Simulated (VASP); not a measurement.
Single-point calculation at one volume of an equation of state, with input and output: GaP

The run: single-point calculation at one volume of an equation of state of GaP (R-3m, 4 atoms in the cell). Method and program: Kohn-Sham DFT of a periodic cell, PBE, VASP PAW PBE potentials, recommended, no spin polarisation (VASP 6.6.1).

The structure derives from a Materials Project entry. Its volume is 1.03 times that of the source entry. It belongs to a series of runs on one base structure; here: grid = ENCUT=400 k=3x3x3 ISMEAR=0 SIGMA=0.05 PREC=Accurate EDIFF=1e-06 LREAL=False ADDGRID=False LASPH=True; volume scaled by 1.03.

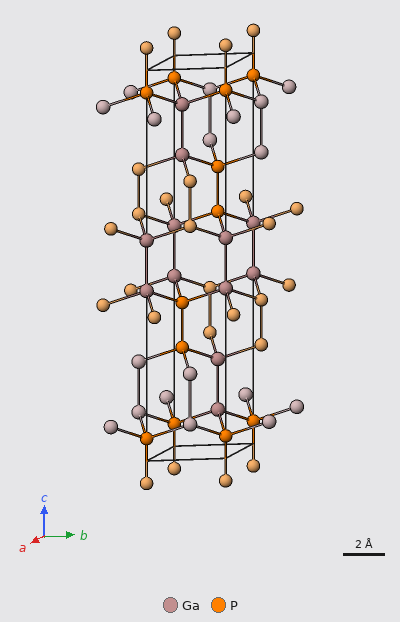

Figure 1. The structure as given in the input (ball-and-stick view of the cell 3 times as large as that of the calculation, set on its symmetry axes, seen slightly off an axis; neighbours outside the cell are drawn fainter). Near neighbours in the crystal (not all of them lie inside the picture): Ga has 1 Ga at 2.52 Å and 3 P at 2.43 Å; P has 3 Ga at 2.43 Å and 1 P at 2.24 Å.

**INCAR**
```
SYSTEM = GaP
ADDGRID  = .FALSE.      
ALGO     = Normal         ! electronic algorithm
EDIFF    = 1E-6           ! SCF threshold, eV
ENCUT    = 400            ! plane-wave cutoff, eV
GGA      = PE             ! functional
ISIF     = 2              ! what is computed and relaxed
ISMEAR   = 0              ! smearing method
LASPH    = .TRUE.         ! aspherical terms in the spheres
LCHARG   = .FALSE.        ! write CHGCAR
LREAL    = .FALSE.        ! projectors in reciprocal space
LWAVE    = .FALSE.        ! write WAVECAR
NELM     = 100            ! most SCF steps
PREC     = Accurate       ! precision mode
SIGMA    = 0.05           ! smearing width, eV
```

**KPOINTS**
```
k-points
0
G
  3 3 3
  0 0 0
```

**POSCAR**
```
GaP
1.0
    1.9622542007      1.1329079910      6.4944856286
   -1.9622542007      1.1329079910      6.4944856286
    0.0000000000     -2.2658159820      6.4944856286
Ga P
2 2
Direct
    0.5646280000      0.5646280000      0.5646280000
    0.4353720000      0.4353720000      0.4353720000
    0.9426110000      0.9426110000      0.9426110000
    0.0573890000      0.0573890000      0.0573890000
```

Run on 1 thread of Intel Xeon (Sapphire Rapids), 64 GiB of memory available, shared host.

Launch command:
```bash
cat potpaw_PBE.64/Ga_d/POTCAR potpaw_PBE.64/P/POTCAR > POTCAR
mpirun -np 1 vasp_std > vasp.out
```

**OSZICAR**
```
N       E                     dE             d eps       ncg     rms          rms(c)
DAV:   1     0.215046226930E+03    0.21505E+03   -0.15311E+04   264   0.205E+03
DAV:   2     0.558007075327E+01   -0.20947E+03   -0.20584E+03   288   0.432E+02
DAV:   3    -0.168786757741E+02   -0.22459E+02   -0.22315E+02   318   0.118E+02
DAV:   4    -0.175859633438E+02   -0.70729E+00   -0.70574E+00   356   0.221E+01
DAV:   5    -0.176021056635E+02   -0.16142E-01   -0.16133E-01   364   0.267E+00    0.613E+00
DAV:   6    -0.172939962151E+02    0.30811E+00   -0.64912E-01   360   0.108E+01    0.373E+00
DAV:   7    -0.172470429802E+02    0.46953E-01   -0.32393E-01   330   0.316E+00    0.120E+00
DAV:   8    -0.172487177164E+02   -0.16747E-02   -0.37171E-02   344   0.228E+00    0.227E-01
DAV:   9    -0.172494439261E+02   -0.72621E-03   -0.49256E-03   340   0.847E-01    0.886E-02
DAV:  10    -0.172496882199E+02   -0.24429E-03   -0.64929E-04   346   0.196E-01    0.359E-02
DAV:  11    -0.172498750242E+02   -0.18680E-03   -0.18547E-04   318   0.793E-02    0.185E-02
DAV:  12    -0.172498966757E+02   -0.21652E-04   -0.27668E-05   304   0.298E-02    0.825E-03
DAV:  13    -0.172498976646E+02   -0.98881E-06   -0.45101E-06   276   0.191E-02
   1 F= -.17249898E+02 E0= -.17249898E+02  d E =-.118844E-13
```

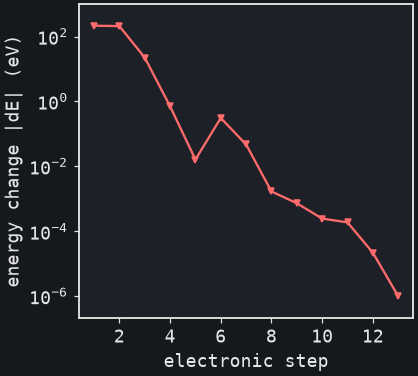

Figure 2. Convergence of the self-consistent field: energy change |dE| against the electronic step. It takes 13 electronic steps. The density is held fixed in the first few steps, and dE rises again when its update begins.

**Parts of OUTCAR**
```
SYSTEM = GaP
   EDIFF = 1E-6
   ENCUT = 400
   GGA = PE
   ISIF = 2
   ISMEAR = 0
   LASPH = .TRUE.
   LREAL = .FALSE.
   NELM = 100
   PREC = Accurate

 Found      6 irreducible k-points:

 Following reciprocal coordinates:
            Coordinates               Weight
  0.000000  0.000000  0.000000      1.000000
  0.333333 -0.000000  0.000000      6.000000
  0.333333  0.333333  0.000000      6.000000
 -0.333333  0.333333  0.000000      6.000000
  0.333333  0.333333  0.333333      2.000000
 -0.333333  0.333333  0.333333      6.000000
   k-points           NKPTS =      6   k-points in BZ     NKDIM =      6   number of bands    NBANDS=     22
   number of dos      NEDOS =    301   number of ions     NIONS =      4
   total plane-waves  NPLWV = 110592
   dimension x,y,z NGX =    48 NGY =   48 NGZ =   48
   dimension x,y,z NGXF=    96 NGYF=   96 NGZF=   96
   ions per type =               2   2
   NGX,Y,Z   is equivalent  to a cutoff of  11.60, 11.60, 11.60 a.u.
   NGXF,Y,Z  is equivalent  to a cutoff of  23.20, 23.20, 23.20 a.u.
 SYSTEM =  GaP
   PREC   = accura    normal or accurate (medium, high low for compatibility)
   ISTART =      0    job   : 0-new  1-cont  2-samecut
   ICHARG =      2    charge: 1-file 2-atom 10-const
   ISPIN  =      1    spin polarized calculation?
   LNONCOLLINEAR =      F non collinear calculations
   LSORBIT =      F    spin-orbit coupling
   LASPH  =      T    aspherical Exc in radial PAW
   ENCUT  =  400.0 eV  29.40 Ry    5.42 a.u.  11.22 11.22 11.22*2*pi/ulx,y,z
   NELM   =    100;   NELMIN=  2; NELMDL= -5     # of ELM steps
   EDIFF  = 0.1E-05   stopping-criterion for ELM
   LREAL  =      F    real-space projection
   EDIFFG = 0.1E-04   stopping-criterion for IOM
   NSW    =      0    number of steps for IOM
   IBRION =     -1    ionic relax: 0-MD 1-quasi-New 2-CG
   NFREE  =      0    steps in history (QN), initial steepest desc. (CG)
   ISIF   =      2    stress and relaxation
   ISYM   =      2    0-nonsym 1-usesym 2-fastsym
   POTIM  = 0.5000    time-step for ionic-motion
   TEBEG  =    0.0;   TEEND  =   0.0 temperature during run
   PSTRESS=    0.0 pullay stress
   NELECT =      36.0000    total number of electrons
   NUPDOWN=      -1.0000    fix difference up-down
   EMIN   =  10.00;   EMAX   =-10.00  energy-range for DOS
   EFERMI =   0.00;   METHOD = LEGACY
   ISMEAR =     0;   SIGMA  =   0.05  broadening in eV -4-tet -1-fermi 0-gaus
   EFERMI_NEDOS =   21; number of points for ismear=-14 and -15
   IALGO  =     38    algorithm
   IMIX   =      4    mixing-type and parameters
     AMIX     =   0.40;   BMIX     =  1.00
     AMIX_MAG =   1.60;   BMIX_MAG =  1.00
  volume/ion in A,a.u.               =      21.66       146.14
  Fermi-wavevector in a.u.,A,eV,Ry     =   1.221688  2.308656 20.306993  1.492522
  Thomas-Fermi vector in A             =   2.356862
   LORBIT       =      0    0 simple, 1 ext, 2 COOP (PROOUT), +10 PAW based schemes
   GGA     = PE    functional components
   LHFCALC =     F    Hartree Fock is set to
   AEXX    =    0.0000 exact exchange contribution
   IVDW    =     0    specifies the selected vdW correction
   LEPSILON=     F    determine dielectric tensor
   LRPA    =     F    only Hartree local field effects (RPA)
 non-spin polarized calculation
 Gauss-broadening in eV      SIGMA  =   0.05
  energy-cutoff  :      400.00
  volume of cell :       86.63
 maximum number of plane-waves:      1585
 NGX is ok and might be reduce to    48
   NGX = 23   NGY = 23   NGZ = 23

 number of electron      35.9999990 magnetization

 Free energy of the ion-electron system (eV)
  ---------------------------------------------------
  ext. energy  EPLUGINS =         0.00000000
  ---------------------------------------------------
  free energy    TOTEN  =       -17.24989766 eV

  energy without entropy =      -17.24989766  energy(sigma->0) =      -17.24989766

 E-fermi :   4.6511     XC(G=0):  -9.5021     alpha+bet :-10.1617

 val. band max:        4.3966534849   @ k =   0.0000   0.0000   0.0000
 cond. band min:       5.4053605891   @ k =   0.3333   0.3333   0.3333
 fundamental gap:      1.0087071042
 Fermi energy:         4.6510781236

 k-point     1 :       0.0000    0.0000    0.0000
  band No.  band energies     occupation
      1     -10.4000      2.00000
      2     -10.2772      2.00000
      3     -10.2772      2.00000
      4     -10.2592      2.00000
      5     -10.2592      2.00000
      6     -10.2155      2.00000
      7     -10.2155      2.00000
      8     -10.1085      2.00000
      9     -10.1085      2.00000
     10     -10.0928      2.00000
     11      -8.4987      2.00000
     12      -5.8987      2.00000
     13      -2.6109      2.00000
     14       2.6670      2.00000
     15       2.6670      2.00000
     16       4.1104      2.00000
     17       4.3967      2.00000
     18       4.3967      2.00000
     19       5.4680      0.00000
     20       5.6303      0.00000
     21       7.0977      0.00000
     22       8.0116      0.00000

 k-point     2 :       0.3333   -0.0000    0.0000
  band No.  band energies     occupation
      1     -10.3849      2.00000
      2     -10.3456      2.00000
      3     -10.2921      2.00000
      4     -10.2737      2.00000
      5     -10.2299      2.00000
      6     -10.2298      2.00000
      7     -10.1936      2.00000
      8     -10.1248      2.00000
      9     -10.1123      2.00000
     10     -10.0444      2.00000
     11      -7.6112      2.00000
     12      -5.0270      2.00000
     13      -2.4336      2.00000
     14      -0.0299      2.00000
     15       0.0890      2.00000
     16       1.8702      2.00000
     17       2.5565      2.00000
     18       3.0253      2.00000
     19       6.2550      0.00000
     20       7.0318      0.00000
     21       7.5858      0.00000
     22       9.1502      0.00000

 k-point     3 :       0.3333    0.3333    0.0000
  band No.  band energies     occupation
      1     -10.3848      2.00000
      2     -10.3263      2.00000
      3     -10.3065      2.00000
      4     -10.2771      2.00000
      5     -10.2294      2.00000
      6     -10.2290      2.00000
      7     -10.1937      2.00000
      8     -10.1333      2.00000
      9     -10.1090      2.00000
     10     -10.0446      2.00000
     11      -7.5716      2.00000
     12      -5.1387      2.00000
     13      -2.2254      2.00000
     14      -0.7777      2.00000
     15       0.5803      2.00000
     16       1.6650      2.00000
     17       3.4436      2.00000
     18       3.5544      2.00000
     19       5.6578      0.00000
     20       6.1708      0.00000
     21       7.5040      0.00000
     22       8.4242      0.00000

 k-point     4 :      -0.3333    0.3333    0.0000
  band No.  band energies     occupation
      1     -10.3669      2.00000
      2     -10.3598      2.00000
      3     -10.3140      2.00000
      4     -10.2600      2.00000
      5     -10.2581      2.00000
      6     -10.2015      2.00000
      7     -10.2013      2.00000
      8     -10.1258      2.00000
      9     -10.1194      2.00000
     10     -10.0297      2.00000
     11      -6.9817      2.00000
     12      -4.1858      2.00000
     13      -2.7099      2.00000
     14      -1.6264      2.00000
     15       0.2440      2.00000
     16       0.7474      2.00000
     17       0.8121      2.00000
     18       3.2330      2.00000
     19       6.1242      0.00000
     20       7.6708      0.00000
     21       8.1653      0.00000
     22       9.9789      0.00000

 k-point     5 :       0.3333    0.3333    0.3333
  band No.  band energies     occupation
      1     -10.3989      2.00000
      2     -10.2763      2.00000
      3     -10.2763      2.00000
      4     -10.2609      2.00000
      5     -10.2609      2.00000
      6     -10.2163      2.00000
      7     -10.2163      2.00000
      8     -10.1075      2.00000
      9     -10.1075      2.00000
     10     -10.0988      2.00000
     11      -8.3444      2.00000
     12      -6.4209      2.00000
     13      -1.3534      2.00000
     14       1.6338      2.00000
     15       2.7315      2.00000
     16       2.7315      2.00000
     17       4.2141      2.00000
     18       4.2141      2.00000
     19       5.4054      0.00000
     20       6.6503      0.00000
     21       8.1662      0.00000
     22       8.1662      0.00000

 k-point     6 :      -0.3333    0.3333    0.3333
  band No.  band energies     occupation
      1     -10.3816      2.00000
      2     -10.3378      2.00000
      3     -10.2982      2.00000
      4     -10.2752      2.00000
      5     -10.2303      2.00000
      6     -10.2302      2.00000
      7     -10.1938      2.00000
      8     -10.1328      2.00000
      9     -10.1101      2.00000
     10     -10.0447      2.00000
     11      -7.4938      2.00000
     12      -5.4456      2.00000
     13      -1.6300      2.00000
     14      -0.7882      2.00000
     15       0.5483      2.00000
     16       1.7580      2.00000
     17       2.7105      2.00000
     18       3.2353      2.00000
     19       5.6173      0.00000
     20       6.5883      0.00000
     21       7.4791      0.00000
     22       8.7793      0.00000

------------------------ aborting loop because EDIFF is reached ----------------------------------------

  FORCE on cell =-STRESS in cart. coord.  units (eV):
  Direction    XX          YY          ZZ          XY          YZ          ZX
  --------------------------------------------------------------------------------------
  -------------------------------------------------------------------------------------
  Total       -0.2671497     -0.2671497     -1.9114603      0.0000000      0.0000000     -0.0000000
  in kB       -4.9410507     -4.9410507    -35.3532992      0.0000000      0.0000000     -0.0000000
  external PRESSURE =     -15.0784669 kB  Pullay stress =       0.0000000 kB

 VOLUME and BASIS-vectors are now :
 -----------------------------------------------------------------------------
  energy-cutoff  :      400.00
  volume of cell :       86.63
      direct lattice vectors                 reciprocal lattice vectors
     1.962254201  1.132907991  6.494485629     0.254808984  0.147114036  0.051325594
    -1.962254201  1.132907991  6.494485629    -0.254808984  0.147114036  0.051325594
     0.000000000 -2.265815982  6.494485629     0.000000000 -0.294228071  0.051325594

 POSITION                                       TOTAL-FORCE (eV/Angst)
 -----------------------------------------------------------------------------------
      0.00000      0.00000     11.00091         0.000000     -0.000000      0.006393
      0.00000      0.00000      8.48255         0.000000     -0.000000     -0.006393
      0.00000      0.00000     18.36532         0.000000     -0.000000      0.134003
      0.00000      0.00000      1.11814         0.000000      0.000000     -0.134003
 -----------------------------------------------------------------------------------
    total drift:                               -0.000000      0.000000      0.000000

  FREE ENERGIE OF THE ION-ELECTRON SYSTEM (eV)
  ---------------------------------------------------
  free  energy   TOTEN  =       -17.2498976646 eV

  energy  without entropy=      -17.2498976646  energy(sigma->0) =      -17.24989766
```

**CONTCAR**
```
GaP
   1.00000000000000
     1.9622542006999999    1.1329079909999999    6.4944856285999997
    -1.9622542006999999    1.1329079909999999    6.4944856285999997
     0.0000000000000000   -2.2658159819999999    6.4944856285999997
  Ga              P
     2     2
Direct
     0.5646279999999990    0.5646279999999990    0.5646279999999990
     0.4353720000000010    0.4353720000000010    0.4353720000000010
     0.9426109999999994    0.9426109999999994    0.9426109999999994
     0.0573890000000006    0.0573890000000006    0.0573890000000006

  0.00000000E+00  0.00000000E+00  0.00000000E+00
  0.00000000E+00  0.00000000E+00  0.00000000E+00
  0.00000000E+00  0.00000000E+00  0.00000000E+00
  0.00000000E+00  0.00000000E+00  0.00000000E+00
```

**Key numbers**

| quantity | value |
| --- | --- |
| outcome | converged |
| space group (tolerance 0.01 Å) | R-3m (166) |
| electrons treated | 36 |
| free energy | −17.2499 eV |
| Fermi energy | 4.651 eV |
| gap on the k-point mesh | 1.01 eV |
| pressure | −1.51 GPa |
| largest force (length of the vector) | 0.134 eV/Å |
| wall time | 25 s |
| peak memory | 0.29 GiB |

**Remarks**

Settings chosen away from the usual ones: grid = ENCUT=400 k=3x3x3 ISMEAR=0 SIGMA=0.05 PREC=Accurate EDIFF=1e-06 LREAL=False ADDGRID=False LASPH=True; volume scaled by 1.03. The settings depart from the standard set-up of this series, which can bear on the numbers.
